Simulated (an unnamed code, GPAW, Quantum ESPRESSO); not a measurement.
## Angle-resolved view of monolayer T-VS2

Wanted: the bands by layer, the work function or ionisation potential, and valence spectra of monolayer T-VS2.

Calculated with the unnamed code, Quantum ESPRESSO 7.5 and GPAW 26.7.0; DFT, PBEsol, plane-wave PAW, default files, scalar-relativistic, in the first sound run; inputs show where later runs differ.

## Step 1: Starting point

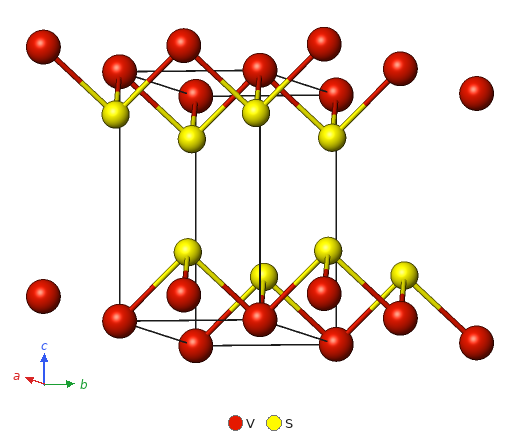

The starting structure, seen from a free direction (vanadium red, sulfur yellow). 2×2×1 cells are drawn. Bonds to atoms that aren't drawn are left out. Some periodic images of atoms are drawn too.

## Step 2: The crystal that the slab is cut from

The crystal itself, as given and without relaxation, is the reference for what the surface changes.

File input.yaml:

```yaml
crystal:
  lattice:
    - [3.2696652275, 0.0, 0.0]
    - [-1.6348326138, 2.8316131489, 0.0]
    - [0.0, 0.0, 5.93307177]
  atoms:
    - { symbol: V, position: [0.0, 0.0, 0.0], spin: 2.0 }
    - { symbol: S, position: [0.3333333333, 0.6666666667, 0.23937667] }
    - { symbol: S, position: [0.6666666667, 0.3333333333, 0.76062333] }
magnetization:
  spin_polarized: true
kpoints:
  mp_grid: { grid: [12, 12, 4] }
scf:
  occupations: { method: fermi_dirac, width: 0.05 }
  n_extra_bands: 4
hamiltonian:
  xc: pbesol
  pseudopotentials: { kind: paw }
output:
  forces: true
  stress: true
```

Launch:

```console
dft run input.yaml --threads 4 --pin off --max-ram 12288MiB --backend cpu --events-out ev --progress --plain --runs-dir out
```

Numbers of over 12 decimals in the logs are rounded to 6 here.

The program printed:

```text
Warning: the band count 17 (scf.n_extra_bands) hosts the net moment |M| = 2.0000 μB (N_el = 25) but caps the reachable moment at 2·n_bands − N_el = 9.0000 μB, below the 18 bands that the automatic rule leaves for it — a moment growing past the seed, or the majority channel's smearing tail, pins there with fewer empty majority states than that count leaves; raise or omit scf.n_extra_bands unless the cap is intended
scf.n_extra_bands = 4 over 13 filled bands (N_el = 25.0): the run solves 17 bands
Engine: dft, x86_64-unknown-linux-gnu
Pseudopotentials: kind: paw
Pseudopotential: V, paw, valence charge 13, recommended cutoff 420 eV (normal), V.paw
Pseudopotential: S, paw, valence charge 6, recommended cutoff 420 eV (normal), S.paw
Functional definition: PBEsol
  exchange = pbesol_x
  correlation = pbesol_c
Crystal: 3 atoms, lattice volume = 54.931 Å³
Basis set: ecut = 420 eV, 1087 PW (Γ), exchange–correlation on 48×48×80 points (8 copies of the dense FFT grid, shifted against one another)
Bands: 17, of which v1, the nominal top of the filled ones, is band 13 counted from 1 (12 counted from 0)
Symmetry: 12 space group operations
Space group: P-3m1 (ITA 164), of the structure as read, at distance tolerance 3.8e-5 Å
Magnetic group: BNS 164.85 (UNI 1315), of the structure as read, at distance tolerance 3.8e-5 Å
k-points: 69 of 576
Non-local potential: V, projectors of the file, l = 0: 3, l = 1: 2, l = 2: 3, l = 3: 1
Non-local potential: S, projectors of the file, l = 0: 2, l = 1: 2, l = 2: 2
PAW form: soft (Blöchl's): semilocal exchange-correlation on the pseudo side does not see the compensation charge
PAW frozen core: V, regenerated for the run's functional, and the local potential with it (the file was generated under x = pbe(κ = 0.804, μ = 0.219515), c = pbe(β = 0.066725))
PAW frozen core: S, regenerated for the run's functional, and the local potential with it (the file was generated under x = pbe(κ = 0.804, μ = 0.219515), c = pbe(β = 0.066725))
PAW one-centre angular grid: V, 590 points (default); XC on 64 Gauss nodes
PAW one-centre angular grid: S, 110 points (default); XC on 64 Gauss nodes
Initial density: superposition of atomic densities (chi_scale 0.1, normalization cell, long waves kept (reshape's long-wave potential 0.05 eV rms))
Starting moments: Σ|m| = 2 μB on 1 of 3 sites
Initial wavefunctions: pseudopotential atomic-orbital guess
Functional: x = pbesol(κ = 0.804, μ = 0.123457), c = pbesol(β = 0.046)
SCF iter   1: F=—  HF=-4658.927064 eV  |F-HF|=—  |Δ(HF+E_count)|=         —  Δρ=6.75e-2 (↑6.75e-2 ↓3.91e-2)  dr2=2.21e0  dr2_m=1.17e0  M=0.624 μB ∫|m|=0.776 μB  β_m=0.30  ethr=3.10e-3  ⟨swp⟩=5.6  Hψ=11845  notcnv=0
Mixer restart at iter 1: flushing history
preconditioner: auto → Kerker (q_TF=auto, 2.393 Å⁻¹)  [metal: Δε(μ)=0.016 eV  Ē_g=7.596 eV  σ=0.050 eV  W_gap=0.08  n_scr=10 (ndim 8)  ℏωp=20.7 eV  f_vac=0.002  D(μ)=1.65/eV (n_scr^D=10)]
spin=Collinear: Kerker preconditioning applied to the charge; magnetization (m = ρ↑ − ρ↓) channel mixes plain (no charge-response kernel on spin).
SCF iter   2: F=—  HF=-4658.080418 eV  |F-HF|=—  |Δ(HF+E_count)|=   8.47e-1  Δρ=3.64e-2 (↑3.64e-2 ↓3.16e-2)  dr2=1.39e0  dr2_m=4.63e-1  M=0.694 μB ∫|m|=0.868 μB  β_m=0.51  ethr=3.10e-3  ⟨swp⟩=2.3  Hψ=4474  notcnv=0
SCF iter   3: F=—  HF=-4657.907216 eV  |F-HF|=—  |Δ(HF+E_count)|=   1.73e-1  Δρ=1.51e-2 (↑8.57e-3 ↓1.51e-2)  dr2=7.28e-1  dr2_m=4.28e-2  M=0.679 μB ∫|m|=0.877 μB  β_m=0.76  ethr=3.10e-3  ⟨swp⟩=2.0  Hψ=3843  notcnv=0
SCF iter   4: F=—  HF=-4657.749075 eV  |F-HF|=—  |Δ(HF+E_count)|=   1.58e-1  Δρ=5.26e-3 (↑5.26e-3 ↓3.94e-3)  dr2=6.67e-2  dr2_m=6.97e-4  M=0.576 μB ∫|m|=0.746 μB  β_m=0.88  ethr=2.91e-3  ⟨swp⟩=2.3  Hψ=4021  notcnv=0
SCF iter   5: F=—  HF=-4657.796828 eV  |F-HF|=—  |Δ(HF+E_count)|=   4.78e-2  Δρ=3.26e-3 (↑3.26e-3 ↓1.91e-3)  dr2=2.01e-2  dr2_m=4.49e-4  M=0.567 μB ∫|m|=0.726 μB  β_m=0.94  ethr=2.67e-4  ⟨swp⟩=2.4  Hψ=4681  notcnv=0
SCF iter   6: F=—  HF=-4657.799475 eV  |F-HF|=—  |Δ(HF+E_count)|=   2.65e-3  Δρ=1.33e-3 (↑1.12e-3 ↓1.33e-3)  dr2=5.97e-3  dr2_m=8.32e-6  M=0.566 μB ∫|m|=0.723 μB  β_m=0.97  ethr=8.05e-5  ⟨swp⟩=2.6  Hψ=4475  notcnv=0
SCF iter   7: F=—  HF=-4657.800249 eV  |F-HF|=—  |Δ(HF+E_count)|=   7.74e-4  Δρ=2.85e-4 (↑2.85e-4 ↓1.92e-4)  dr2=1.68e-4  dr2_m=2.13e-6  M=0.553 μB ∫|m|=0.703 μB  β_m=0.98  ethr=2.39e-5  ⟨swp⟩=2.2  Hψ=3975  notcnv=0
SCF iter   8: F=—  HF=-4657.800307 eV  |F-HF|=—  |Δ(HF+E_count)|=   5.79e-5  Δρ=8.31e-5 (↑8.31e-5 ↓8.29e-5)  dr2=2.46e-5  dr2_m=1.14e-8  M=0.553 μB ∫|m|=0.702 μB  β_m=0.99  ethr=6.72e-7  ⟨swp⟩=2.1  Hψ=3377  notcnv=0
SCF iter   9: F=—  HF=-4657.800317 eV  |F-HF|=—  |Δ(HF+E_count)|=   1.00e-5  Δρ=1.65e-5 (↑1.60e-5 ↓1.65e-5)  dr2=9.65e-7  dr2_m=2.79e-9  M=0.552 μB ∫|m|=0.701 μB  β_m=1.00  ethr=9.82e-8  ⟨swp⟩=2.1  Hψ=3242  notcnv=0
SCF iter  10: F=—  HF=-4657.800318 eV  |F-HF|=—  |Δ(HF+E_count)|=   1.13e-6  Δρ=6.13e-6 (↑5.36e-6 ↓6.13e-6)  dr2=9.07e-8  dr2_m=4.14e-9  M=0.552 μB ∫|m|=0.701 μB  β_m=1.00  ethr=3.86e-9  ⟨swp⟩=2.0  Hψ=3206  notcnv=0
SCF iter  11: F=—  HF=-4657.800318 eV  |F-HF|=—  |Δ(HF+E_count)|=   1.40e-7  Δρ=6.04e-6 (↑6.04e-6 ↓4.45e-6)  dr2=1.10e-7  dr2_m=3.75e-10  M=0.552 μB ∫|m|=0.701 μB  β_m=1.00  ethr=3.63e-10  ⟨swp⟩=2.0  Hψ=3400  notcnv=0
SCF iter  12: F=-4657.800318 eV  HF=-4657.800318 eV  |F-HF|=6.59e-9  |Δ(HF+E_count)|=   4.88e-9  Δρ=1.74e-6 (↑1.74e-6 ↓1.03e-6)  dr2=7.33e-9  dr2_m=7.03e-11  M=0.552 μB ∫|m|=0.701 μB  ethr=3.63e-10  ⟨swp⟩=2.1  Hψ=6661  notcnv=0
SCF 1 converged in 12 iterations: F = -4657.800318 eV  dr2 = 7.33e-9
  greatest PAW one-centre occupation: 1.000 electrons in one spin orbital (limit 2), on the V atom at site 0 (counted from 0), in its partial waves of l = 0
SCF converged after 12 iterations
Magnetization: 0.5519 μB (12.7760 up, 12.2240 down)
Absolute magnetization: 0.7010 μB (∫|ρ↑−ρ↓|, with the PAW one-centre terms)
Spin contamination: 0.0155 ħ² per cell (⟨S²⟩ above its minimum at these occupations)
Per-site moments (μB) at R_I (Å): [(0.499590, 0.974465), (-0.023150, 0.974465), (-0.023150, 0.974465)]
Free energy (F): -4657.800318 eV
Harris-Foulkes:  -4657.800318 eV  (|F-HF|=6.59e-9)
Internal energy: -4657.785547 eV  (E = F + TS)
E sigma→0 (E₀):  -4657.792933 eV
Entropy (-TS):   -0.014771 eV (-4.924 meV/atom)
Fermi energy:    8.172698 eV
--- Per-component energies (eV) ---
  E_band       = -246.709568
  E_kinetic    = 547.078489
  E_local      = -2092.044422  (includes V_loc(G=0)·N_el)
  E_nonlocal   = 11.821892
  E_hartree    = 915.239179
  E_xc         = -321.068825
  E_vxc        = -338.724510  (∫ρ·V_xc dr)
  E_paw        = -2253.508488  (= ΣΔE_a)
  E_vpaw       = -205.315045  (= ΣTr[D̂ρ^β])
  E_aug_tail   = 0.000263  (compensation charges beyond the density's cutoff)
  E_ewald      = -1465.577212
  E_core_change = 0.273578  (= ΣΔE_core)
  E_smearing   = -0.014771  (= −TS)
  E_closure    = 0.000000  (closes the sum)
  Σ components = -4657.800318   (vs F -4657.800318, Δ=0.00e0)
--- Forces (eV/Å), atoms counted from 1 ---
  atom   1  V      0.00000000     0.00000000     0.00000000
  atom   2  S     -0.00000000    -0.00000000    -0.05451721
  atom   3  S      0.00000000     0.00000000     0.05451721
  max |Σ_I F_I| component: 6.94e-18 eV/Å
--- Stress (GPa, compression-positive) ---
       -7.340571      -0.000000      -0.000000
       -0.000000      -7.340571       0.000000
       -0.000000       0.000000      -1.505463
  P = ⅓ Tr σ = -5.3955 GPa (-53.955 kbar)
```

It took 2.7 s on 4 threads of Intel Xeon Platinum 8488C (Sapphire Rapids), shared host; peak memory 0.48 GiB; 8.7 s of CPU time.

This step gave:

```
free energy             : -4657.8003 eV
energy at zero smearing : -4657.7929 eV
smearing term TS        : 0.01477 eV
Fermi energy            : 8.173 eV
magnetization           : 0.5519 μB
absolute magnetization  : 0.7010 μB
site moments            : 0.4996, -0.02315, -0.02315 μB
symmetry operations     : 12
pressure                : -5.396 GPa
```

At this lattice the functional leaves a pressure of -5.4 GPa, which narrows the bands against the functional's own equilibrium.

The run ends at a pressure of -5.40 GPa, with forces up to 0.055 eV/Å.

(Continued in part 2 of 8.)

[Logs are printed without paths, hosts, clocks, repeated set-up lines and the standing remarks that a program may print on its own settings, such as how far it seeks lower states.]

[Hosts, paths, dates, database ids (printed as entryN), source tags and the programs' standing remarks are cut or masked in the printed files.]

[Maps of the electrostatic potential energy from the unnamed code leave out the sawtooth potential of an applied field or a dipole correction, so their vacuum need not be flat; work functions include it.]
